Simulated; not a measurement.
## Preparing Al2O3 (R-3c) as a host crystal

Aim: the runs on the perfect crystal Al2O3 (R-3c) that a defect calculation needs first.

Program: an electronic-structure code. Level of theory: plane-wave PAW DFT, PBEsol; relaxation of the defect-free supercell in its symmetry; PAW set soft_1, in the first sound run; inputs show where later runs differ. Results are calculated unless marked as measured.

## 1. Set-up

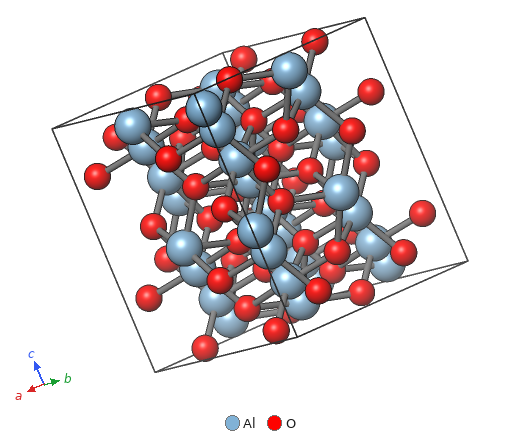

Start, viewed slightly off an axis; aluminium light blue, oxygen red. Bonds to atoms that aren't drawn are left out.

The cell holds 80 atoms: 32 Al and 48 O. Its edges and angles: a = 10.278 Å, b = 10.278 Å, c = 10.278 Å, α = 55.3°, β = 55.3°, γ = 55.3°.

## 2. Defect free supercell relaxed in its symmetry

This cell, the one that will hold the defects, is built from the relaxed host. Its coarser k-points can move the atoms a little, so it is relaxed from the symmetric sites, as the reference for the test of stability.

Input file pristine.symmetric/input.yaml:

```yaml
crystal:
  lattice:
    - [4.7733053271, 2.7558691155, 8.6752450701]
    - [-4.7733053271, 2.7558691155, 8.6752450701]
    - [0.0, -5.5117382311, 8.6752450701]
  atoms:
    - { symbol: Al, position: [0.3239765989, 0.3239765989, 0.3239765989] }
    - { symbol: Al, position: [0.4260234011, 0.4260234011, 0.4260234011] }
    - { symbol: Al, position: [0.0739765989, 0.0739765989, 0.0739765989] }
    - { symbol: Al, position: [0.1760234011, 0.1760234011, 0.1760234011] }
    - { symbol: O, position: [0.2220841528, 0.0279158472, 0.375] }
    - { symbol: O, position: [0.4720841528, 0.125, 0.2779158472] }
    - { symbol: O, position: [0.0279158472, 0.375, 0.2220841528] }
    - { symbol: O, position: [0.375, 0.2220841528, 0.0279158472] }
    - { symbol: O, position: [0.125, 0.2779158472, 0.4720841528] }
    - { symbol: O, position: [0.2779158472, 0.4720841528, 0.125] }
    - { symbol: Al, position: [0.3239765989, 0.3239765989, 0.8239765989] }
    - { symbol: Al, position: [0.4260234011, 0.4260234011, 0.9260234011] }
    - { symbol: Al, position: [0.0739765989, 0.0739765989, 0.5739765989] }
    - { symbol: Al, position: [0.1760234011, 0.1760234011, 0.6760234011] }
    - { symbol: O, position: [0.2220841528, 0.0279158472, 0.875] }
    - { symbol: O, position: [0.4720841528, 0.125, 0.7779158473] }
    - { symbol: O, position: [0.0279158472, 0.375, 0.7220841528] }
    - { symbol: O, position: [0.375, 0.2220841528, 0.5279158472] }
    - { symbol: O, position: [0.125, 0.2779158472, 0.9720841528] }
    - { symbol: O, position: [0.2779158472, 0.4720841528, 0.625] }
    - { symbol: Al, position: [0.3239765989, 0.8239765989, 0.3239765989] }
    - { symbol: Al, position: [0.4260234011, 0.9260234011, 0.4260234011] }
    - { symbol: Al, position: [0.0739765989, 0.5739765989, 0.0739765989] }
    - { symbol: Al, position: [0.1760234011, 0.6760234011, 0.1760234011] }
    - { symbol: O, position: [0.2220841528, 0.5279158472, 0.375] }
    - { symbol: O, position: [0.4720841528, 0.625, 0.2779158472] }
    - { symbol: O, position: [0.0279158472, 0.875, 0.2220841528] }
    - { symbol: O, position: [0.375, 0.7220841528, 0.0279158472] }
    - { symbol: O, position: [0.125, 0.7779158473, 0.4720841528] }
    - { symbol: O, position: [0.2779158472, 0.9720841528, 0.125] }
    - { symbol: Al, position: [0.3239765989, 0.8239765989, 0.8239765989] }
    - { symbol: Al, position: [0.4260234011, 0.9260234011, 0.9260234011] }
    - { symbol: Al, position: [0.0739765989, 0.5739765989, 0.5739765989] }
    - { symbol: Al, position: [0.1760234011, 0.6760234011, 0.6760234011] }
    - { symbol: O, position: [0.2220841528, 0.5279158472, 0.875] }
    - { symbol: O, position: [0.4720841528, 0.625, 0.7779158473] }
    - { symbol: O, position: [0.0279158472, 0.875, 0.7220841528] }
    - { symbol: O, position: [0.375, 0.7220841528, 0.5279158472] }
    - { symbol: O, position: [0.125, 0.7779158473, 0.9720841528] }
    - { symbol: O, position: [0.2779158472, 0.9720841528, 0.625] }
    - { symbol: Al, position: [0.8239765989, 0.3239765989, 0.3239765989] }
    - { symbol: Al, position: [0.9260234011, 0.4260234011, 0.4260234011] }
    - { symbol: Al, position: [0.5739765989, 0.0739765989, 0.0739765989] }
    - { symbol: Al, position: [0.6760234011, 0.1760234011, 0.1760234011] }
    - { symbol: O, position: [0.7220841528, 0.0279158472, 0.375] }
    - { symbol: O, position: [0.9720841528, 0.125, 0.2779158472] }
    - { symbol: O, position: [0.5279158472, 0.375, 0.2220841528] }
    - { symbol: O, position: [0.875, 0.2220841528, 0.0279158472] }
    - { symbol: O, position: [0.625, 0.2779158472, 0.4720841528] }
    - { symbol: O, position: [0.7779158473, 0.4720841528, 0.125] }
    - { symbol: Al, position: [0.8239765989, 0.3239765989, 0.8239765989] }
    - { symbol: Al, position: [0.9260234011, 0.4260234011, 0.9260234011] }
    - { symbol: Al, position: [0.5739765989, 0.0739765989, 0.5739765989] }
    - { symbol: Al, position: [0.6760234011, 0.1760234011, 0.6760234011] }
    - { symbol: O, position: [0.7220841528, 0.0279158472, 0.875] }
    - { symbol: O, position: [0.9720841528, 0.125, 0.7779158473] }
    - { symbol: O, position: [0.5279158472, 0.375, 0.7220841528] }
    - { symbol: O, position: [0.875, 0.2220841528, 0.5279158472] }
    - { symbol: O, position: [0.625, 0.2779158472, 0.9720841528] }
    - { symbol: O, position: [0.7779158473, 0.4720841528, 0.625] }
    - { symbol: Al, position: [0.8239765989, 0.8239765989, 0.3239765989] }
    - { symbol: Al, position: [0.9260234011, 0.9260234011, 0.4260234011] }
    - { symbol: Al, position: [0.5739765989, 0.5739765989, 0.0739765989] }
    - { symbol: Al, position: [0.6760234011, 0.6760234011, 0.1760234011] }
    - { symbol: O, position: [0.7220841528, 0.5279158472, 0.375] }
    - { symbol: O, position: [0.9720841528, 0.625, 0.2779158472] }
    - { symbol: O, position: [0.5279158472, 0.875, 0.2220841528] }
    - { symbol: O, position: [0.875, 0.7220841528, 0.0279158472] }
    - { symbol: O, position: [0.625, 0.7779158473, 0.4720841528] }
    - { symbol: O, position: [0.7779158473, 0.9720841528, 0.125] }
    - { symbol: Al, position: [0.8239765989, 0.8239765989, 0.8239765989] }
    - { symbol: Al, position: [0.9260234011, 0.9260234011, 0.9260234011] }
    - { symbol: Al, position: [0.5739765989, 0.5739765989, 0.5739765989] }
    - { symbol: Al, position: [0.6760234011, 0.6760234011, 0.6760234011] }
    - { symbol: O, position: [0.7220841528, 0.5279158472, 0.875] }
    - { symbol: O, position: [0.9720841528, 0.625, 0.7779158473] }
    - { symbol: O, position: [0.5279158472, 0.875, 0.7220841528] }
    - { symbol: O, position: [0.875, 0.7220841528, 0.5279158472] }
    - { symbol: O, position: [0.625, 0.7779158473, 0.9720841528] }
    - { symbol: O, position: [0.7779158473, 0.9720841528, 0.625] }
basis:
  ecutwfc: 420
  xc_grid: 2
hamiltonian:
  xc: pbesol
  pseudopotentials: { kind: paw, paw: { folder: soft_1 }, xc_functional: pbe }
kpoints:
  mp_grid: { grid: [1, 1, 1] }
scf:
  occupations: { method: fermi_dirac, width: 0.01 }
  max_iter: 100
  lower_state_search: "off"
output:
  forces: true
relax:
  f_tol: 0.015
  max_steps: 60
  escape_saddle: false
checkpoint:
  write: "../pristine.symmetric.run"
  compress: false
  write_wavefunctions: false
  write_every: 100000
```

Command:

```bash
dft run input.yaml --threads 8 --pin off --max-ram 18841MiB --backend cpu --events-out ev --progress --plain --runs-dir out
```

Numbers of over 12 decimals in the logs are rounded to 6 here.

The log of the run:

```text
[... repeated set-up lines and file paths are left out, and long positions are rounded to six places ...]
Engine: dft, aarch64-unknown-linux-gnu
Pseudopotentials: kind: paw
Pseudopotential: Al, paw, valence charge 3, recommended cutoff 420 eV (normal), soft_1/Al.paw
Pseudopotential: O, paw, valence charge 6, recommended cutoff 420 eV (normal), soft_1/O.paw
Functional definition: PBEsol
  exchange = pbesol_x
  correlation = pbesol_c
Crystal: 80 atoms, lattice volume = 684.717 Å³
Basis set: ecut = 420 eV, 13355 PW (Γ), exchange–correlation on 144×144×144 points (8 copies of the dense FFT grid, shifted against one another)
Bands: 272, of which v1, the nominal top of the filled ones, is band 192 counted from 1 (191 counted from 0)
Symmetry: 96 space group operations
Space group: R-3c (ITA 167), of the structure as read, at distance tolerance 8.8e-5 Å
k-points: 1
Non-local potential: Al, projectors of the file, l = 0: 2, l = 1: 2, l = 2: 1
Non-local potential: O, projectors of the file, l = 0: 2, l = 1: 2, l = 2: 1
PAW form: soft (Blöchl's): semilocal exchange-correlation on the pseudo side does not see the compensation charge
PAW frozen core: Al, regenerated for the run's functional, and the local potential with it (the file was generated under x = pbe(κ = 0.804, μ = 0.219515), c = pbe(β = 0.066725))
PAW frozen core: O, regenerated for the run's functional, and the local potential with it (the file was generated under x = pbe(κ = 0.804, μ = 0.219515), c = pbe(β = 0.066725))
PAW one-centre angular grid: Al, 110 points (default); XC on 64 Gauss nodes
PAW one-centre angular grid: O, 110 points (default); XC on 64 Gauss nodes
Initial density: superposition of atomic densities (chi_scale 0.1, normalization cell, long waves kept (reshape's long-wave potential 0.00 eV rms))
Initial wavefunctions: pseudopotential atomic-orbital guess
Functional: x = pbesol(κ = 0.804, μ = 0.123457), c = pbesol(β = 0.046)
SCF iter   1: F=—  HF=-43856.645328 eV  |F-HF|=—  |Δ(HF+E_count)|=         —  Δρ=1.18e-1  dr2=9.08e1  ethr=3.10e-3  ⟨swp⟩=6.0  Hψ=1155  notcnv=0  defer=34
preconditioner: auto → Resta (q_TF=auto, 2.478 Å⁻¹)  ε∞=3.3  [insulator: Δε(μ)=7.013 eV  Ē_g=18.256 eV  σ=0.010 eV  W_gap=1.00  n_scr=174 (ndim 8)  ℏωp=27.8 eV  f_vac=0.000  D(μ)=0.00/eV (n_scr^D=0)  ε∞_Penn≈3.3]
SCF iter   2: F=—  HF=-43832.209392 eV  |F-HF|=—  |Δ(HF+E_count)|=    2.44e1  Δρ=4.16e-2  dr2=5.90e0  ethr=3.10e-3  ⟨swp⟩=2.0  Hψ=508  notcnv=0  defer=76
SCF iter   3: F=—  HF=-43830.961773 eV  |F-HF|=—  |Δ(HF+E_count)|=    1.25e0  Δρ=2.06e-2  dr2=1.65e0  ethr=1.54e-3  ⟨swp⟩=2.0  Hψ=199  notcnv=0  defer=76
SCF iter   4: F=—  HF=-43830.689646 eV  |F-HF|=—  |Δ(HF+E_count)|=   2.72e-1  Δρ=1.36e-3  dr2=6.86e-3  ethr=4.30e-4  ⟨swp⟩=3.0  Hψ=386  notcnv=0  defer=76
SCF iter   5: F=—  HF=-43830.695564 eV  |F-HF|=—  |Δ(HF+E_count)|=   5.92e-3  Δρ=1.60e-4  dr2=1.94e-4  ethr=1.79e-6  ⟨swp⟩=2.0  Hψ=343  notcnv=0  defer=76
SCF iter   6: F=—  HF=-43830.696216 eV  |F-HF|=—  |Δ(HF+E_count)|=   6.52e-4  Δρ=4.07e-5  dr2=1.23e-5  ethr=5.04e-8  ⟨swp⟩=2.0  Hψ=443  notcnv=0  defer=76
SCF iter   7: F=-43830.696223 eV  HF=-43830.696223 eV  |F-HF|=3.04e-8  |Δ(HF+E_count)|=   7.17e-6  Δρ=4.46e-6  dr2=9.68e-8  ethr=1.46e-9  ⟨swp⟩=4.0  Hψ=699  notcnv=0
SCF 1 converged in 7 iterations: F = -43830.696223 eV  dr2 = 9.68e-8
  greatest PAW one-centre occupation: 0.855 electrons in one spin orbital (limit 2), on the O atom at site 79 (counted from 0), in its partial waves of l = 0
relax step   1: F+E_penalty+E_count = -43830.69622321 eV  Δ(F+E_penalty+E_count) = +0.000e0 eV  max|allowed force component| = 3.414e-2 eV/Å  Δτ_max = 0.0000 Å  (7 SCF iters, dr2 threshold 5.63e-6 eV, accepted)
[... the SCF cycles and remarks between the steps are left out from here to the last step ...]
relax step   2: F+E_penalty+E_count = -43830.69707940 eV  Δ(F+E_penalty+E_count) = -8.562e-4 eV  max|allowed force component| = 1.643e-2 eV/Å  Δτ_max = 0.0009 Å  (4 SCF iters, accepted)
SCF iter   1: F=—  HF=-43830.696783 eV  |F-HF|=—  |Δ(HF+E_count)|=         —  Δρ=9.68e-5  dr2=7.68e-5  ethr=1.03e-7  ⟨swp⟩=2.0  Hψ=515  notcnv=0  defer=76
SCF iter   2: F=—  HF=-43830.697391 eV  |F-HF|=—  |Δ(HF+E_count)|=   6.09e-4  Δρ=4.65e-5  dr2=1.93e-5  ethr=2.00e-8  ⟨swp⟩=3.0  Hψ=457  notcnv=0  defer=76
SCF iter   3: F=—  HF=-43830.697384 eV  |F-HF|=—  |Δ(HF+E_count)|=   7.77e-6  Δρ=5.55e-6  dr2=1.17e-7  ethr=5.02e-9  ⟨swp⟩=2.0  Hψ=340  notcnv=0  defer=76
SCF iter   4: F=-43830.697384 eV  HF=-43830.697384 eV  |F-HF|=2.51e-8  |Δ(HF+E_count)|=   2.32e-8  Δρ=2.72e-6  dr2=3.08e-8  ethr=2.60e-11  ⟨swp⟩=4.0  Hψ=758  notcnv=0
SCF 3 converged in 4 iterations: F = -43830.697384 eV  dr2 = 3.08e-8
relax step   3: F+E_penalty+E_count = -43830.69738366 eV  Δ(F+E_penalty+E_count) = -3.043e-4 eV  max|allowed force component| = 1.061e-2 eV/Å  Δτ_max = 0.0005 Å  (4 SCF iters, accepted)
SCF converged after 4 iterations
Free energy (F): -43830.697384 eV
Harris-Foulkes:  -43830.697384 eV  (|F-HF|=2.51e-8)
Internal energy: -43830.697384 eV  (E = F + TS)
E sigma→0 (E₀):  -43830.697384 eV
Fermi energy:    10.533469 eV
--- Per-component energies (eV) ---
  E_band       = 453.798068
  E_kinetic    = 9091.505942
  E_local      = -15692.406032  (includes V_loc(G=0)·N_el)
  E_nonlocal   = 2827.098572
  E_hartree    = 5933.645279
  E_xc         = -4679.237084
  E_vxc        = -5413.494840  (∫ρ·V_xc dr)
  E_paw        = -22179.337669  (= ΣΔE_a)
  E_vpaw       = -2226.259956  (= ΣTr[D̂ρ^β])
  E_aug_tail   = 0.038108  (compensation charges beyond the density's cutoff)
  E_ewald      = -19134.310770
  E_core_change = 2.306270  (= ΣΔE_core)
  E_smearing   = -0.000000  (= −TS)
  E_closure    = 0.000000  (closes the sum)
  Σ components = -43830.697384   (vs F -43830.697384, Δ=0.00e0)
--- Forces (eV/Å), atoms counted from 1 ---
  atom   1  Al    -0.00000000     0.00000000    -0.01060728
  atom   2  Al     0.00000000    -0.00000000     0.01060728
  atom   3  Al    -0.00000000     0.00000000    -0.01060728
  atom   4  Al     0.00000000    -0.00000000     0.01060728
  atom   5  O     -0.00340990    -0.00000000     0.00000000
  atom   6  O     -0.00170495    -0.00295306    -0.00000000
  atom   7  O      0.00170495     0.00295306     0.00000000
  atom   8  O      0.00170495    -0.00295306    -0.00000000
  atom   9  O     -0.00170495     0.00295306     0.00000000
  atom  10  O      0.00340990    -0.00000000    -0.00000000
  atom  11  Al    -0.00000000     0.00000000    -0.01060728
  atom  12  Al     0.00000000    -0.00000000     0.01060728
  atom  13  Al    -0.00000000     0.00000000    -0.01060728
  atom  14  Al     0.00000000    -0.00000000     0.01060728
  atom  15  O     -0.00340990     0.00000000     0.00000000
  atom  16  O     -0.00170495    -0.00295306    -0.00000000
  atom  17  O      0.00170495     0.00295306     0.00000000
  atom  18  O      0.00170495    -0.00295306    -0.00000000
  atom  19  O     -0.00170495     0.00295306     0.00000000
  atom  20  O      0.00340990     0.00000000    -0.00000000
  atom  21  Al    -0.00000000     0.00000000    -0.01060728
  atom  22  Al     0.00000000    -0.00000000     0.01060728
  atom  23  Al    -0.00000000     0.00000000    -0.01060728
  atom  24  Al    -0.00000000    -0.00000000     0.01060728
  atom  25  O     -0.00340990     0.00000000     0.00000000
  atom  26  O     -0.00170495    -0.00295306    -0.00000000
  atom  27  O      0.00170495     0.00295306     0.00000000
  atom  28  O      0.00170495    -0.00295306    -0.00000000
  atom  29  O     -0.00170495     0.00295306     0.00000000
  atom  30  O      0.00340990    -0.00000000    -0.00000000
  atom  31  Al    -0.00000000     0.00000000    -0.01060728
  atom  32  Al     0.00000000    -0.00000000     0.01060728
  atom  33  Al    -0.00000000     0.00000000    -0.01060728
  atom  34  Al    -0.00000000    -0.00000000     0.01060728
  atom  35  O     -0.00340990    -0.00000000     0.00000000
  atom  36  O     -0.00170495    -0.00295306    -0.00000000
  atom  37  O      0.00170495     0.00295306     0.00000000
  atom  38  O      0.00170495    -0.00295306    -0.00000000
  atom  39  O     -0.00170495     0.00295306     0.00000000
  atom  40  O      0.00340990    -0.00000000    -0.00000000
[...]
atom  69  O     -0.00170495     0.00295306     0.00000000
  atom  70  O      0.00340990    -0.00000000    -0.00000000
  atom  71  Al    -0.00000000     0.00000000    -0.01060728
  atom  72  Al     0.00000000    -0.00000000     0.01060728
  atom  73  Al    -0.00000000     0.00000000    -0.01060728
  atom  74  Al     0.00000000    -0.00000000     0.01060728
  atom  75  O     -0.00340990    -0.00000000     0.00000000
  atom  76  O     -0.00170495    -0.00295306    -0.00000000
  atom  77  O      0.00170495     0.00295306     0.00000000
  atom  78  O      0.00170495    -0.00295306    -0.00000000
  atom  79  O     -0.00170495     0.00295306     0.00000000
  atom  80  O      0.00340990    -0.00000000    -0.00000000
  max |Σ_I F_I| component: 9.54e-17 eV/Å
--- Relaxed structure (3 steps of the walk, 3 accepted, 0 SCFs on fresh bases) ---
  F+E_penalty+E_count = -43830.69738366 eV   max|allowed force component| = 1.061e-2 eV/Å
  atoms:
    - { symbol: Al, position: [0.323984, 0.323984, 0.323984] }
    - { symbol: Al, position: [0.426016, 0.426016, 0.426016] }
    - { symbol: Al, position: [0.073984, 0.073984, 0.073984] }
    - { symbol: Al, position: [0.176016, 0.176016, 0.176016] }
    - { symbol: O, position: [0.221941, 0.028059, 0.375] }
    - { symbol: O, position: [0.471941, 0.125, 0.278059] }
    - { symbol: O, position: [0.028059, 0.375, 0.221941] }
    - { symbol: O, position: [0.375, 0.221941, 0.028059] }
    - { symbol: O, position: [0.125000, 0.278059, 0.471941] }
    - { symbol: O, position: [0.278059, 0.471941, 0.125000] }
    - { symbol: Al, position: [0.323984, 0.323984, 0.823984] }
    - { symbol: Al, position: [0.426016, 0.426016, 0.926016] }
    - { symbol: Al, position: [0.073984, 0.073984, 0.573984] }
    - { symbol: Al, position: [0.176016, 0.176016, 0.676016] }
    - { symbol: O, position: [0.221941, 0.028059, 0.875000] }
    - { symbol: O, position: [0.471941, 0.125000, 0.778059] }
    - { symbol: O, position: [0.028059, 0.375, 0.721941] }
    - { symbol: O, position: [0.375, 0.221941, 0.528059] }
    - { symbol: O, position: [0.125000, 0.278059, 0.971941] }
    - { symbol: O, position: [0.278059, 0.471941, 0.625] }
    - { symbol: Al, position: [0.323984, 0.823984, 0.323984] }
    - { symbol: Al, position: [0.426016, 0.926016, 0.426016] }
    - { symbol: Al, position: [0.073984, 0.573984, 0.073984] }
    - { symbol: Al, position: [0.176016, 0.676016, 0.176016] }
    - { symbol: O, position: [0.221941, 0.528059, 0.375000] }
    - { symbol: O, position: [0.471941, 0.625, 0.278059] }
    - { symbol: O, position: [0.028059, 0.875, 0.221941] }
    - { symbol: O, position: [0.375000, 0.721941, 0.028059] }
    - { symbol: O, position: [0.125, 0.778059, 0.471941] }
    - { symbol: O, position: [0.278059, 0.971941, 0.125] }
    - { symbol: Al, position: [0.323984, 0.823984, 0.823984] }
    - { symbol: Al, position: [0.426016, 0.926016, 0.926016] }
    - { symbol: Al, position: [0.073984, 0.573984, 0.573984] }
    - { symbol: Al, position: [0.176016, 0.676016, 0.676016] }
    - { symbol: O, position: [0.221941, 0.528059, 0.875] }
    - { symbol: O, position: [0.471941, 0.625, 0.778059] }
    - { symbol: O, position: [0.028059, 0.875, 0.721941] }
    - { symbol: O, position: [0.375000, 0.721941, 0.528059] }
    - { symbol: O, position: [0.125000, 0.778059, 0.971941] }
    - { symbol: O, position: [0.278059, 0.971941, 0.625000] }
    - { symbol: Al, position: [0.823984, 0.323984, 0.323984] }
    - { symbol: Al, position: [0.926016, 0.426016, 0.426016] }
    - { symbol: Al, position: [0.573984, 0.073984, 0.073984] }
    - { symbol: Al, position: [0.676016, 0.176016, 0.176016] }
    - { symbol: O, position: [0.721941, 0.028059, 0.375000] }
    - { symbol: O, position: [0.971941, 0.125000, 0.278059] }
    - { symbol: O, position: [0.528059, 0.375, 0.221941] }
    - { symbol: O, position: [0.875, 0.221941, 0.028059] }
    - { symbol: O, position: [0.625000, 0.278059, 0.471941] }
    - { symbol: O, position: [0.778059, 0.471941, 0.125000] }
    - { symbol: Al, position: [0.823984, 0.323984, 0.823984] }
    - { symbol: Al, position: [0.926016, 0.426016, 0.926016] }
    - { symbol: Al, position: [0.573984, 0.073984, 0.573984] }
    - { symbol: Al, position: [0.676016, 0.176016, 0.676016] }
    - { symbol: O, position: [0.721941, 0.028059, 0.875] }
    - { symbol: O, position: [0.971941, 0.125000, 0.778059] }
    - { symbol: O, position: [0.528059, 0.375, 0.721941] }
    - { symbol: O, position: [0.875, 0.221941, 0.528059] }
    - { symbol: O, position: [0.625, 0.278059, 0.971941] }
    - { symbol: O, position: [0.778059, 0.471941, 0.625000] }
    - { symbol: Al, position: [0.823984, 0.823984, 0.323984] }
    - { symbol: Al, position: [0.926016, 0.926016, 0.426016] }
    - { symbol: Al, position: [0.573984, 0.573984, 0.073984] }
    - { symbol: Al, position: [0.676016, 0.676016, 0.176016] }
    - { symbol: O, position: [0.721941, 0.528059, 0.375000] }
    - { symbol: O, position: [0.971941, 0.625000, 0.278059] }
    - { symbol: O, position: [0.528059, 0.875, 0.221941] }
    - { symbol: O, position: [0.875, 0.721941, 0.028059] }
    - { symbol: O, position: [0.625, 0.778059, 0.471941] }
    - { symbol: O, position: [0.778059, 0.971941, 0.125000] }
    - { symbol: Al, position: [0.823984, 0.823984, 0.823984] }
    - { symbol: Al, position: [0.926016, 0.926016, 0.926016] }
    - { symbol: Al, position: [0.573984, 0.573984, 0.573984] }
    - { symbol: Al, position: [0.676016, 0.676016, 0.676016] }
    - { symbol: O, position: [0.721941, 0.528059, 0.875] }
    - { symbol: O, position: [0.971941, 0.625000, 0.778059] }
    - { symbol: O, position: [0.528059, 0.875000, 0.721941] }
    - { symbol: O, position: [0.875, 0.721941, 0.528059] }
    - { symbol: O, position: [0.625000, 0.778059, 0.971941] }
    - { symbol: O, position: [0.778059, 0.971941, 0.625] }
```

Elapsed: 6.8 s, on 8 threads of Arm Neoverse V1, shared host; peak memory 0.92 GiB; 39 s of CPU time.

Hardly anything moved in the relaxation; the energy changed by under 0.2 meV an atom.

[end of part 1 of 3]

[Logs are printed without paths, hosts, clocks, repeated set-up lines and the standing remarks that a program may print on its own settings, such as how far it seeks lower states.]

[Hosts, paths, dates, database ids (printed as entryN), source tags and the programs' standing remarks are cut or masked in the printed files.]

[Runs of the host that timed out are not shown.]

[For some hosts the program warned that the k-mesh of the response run may be too coarse for force constants and the static dielectric constant; such warnings are not always shown.]
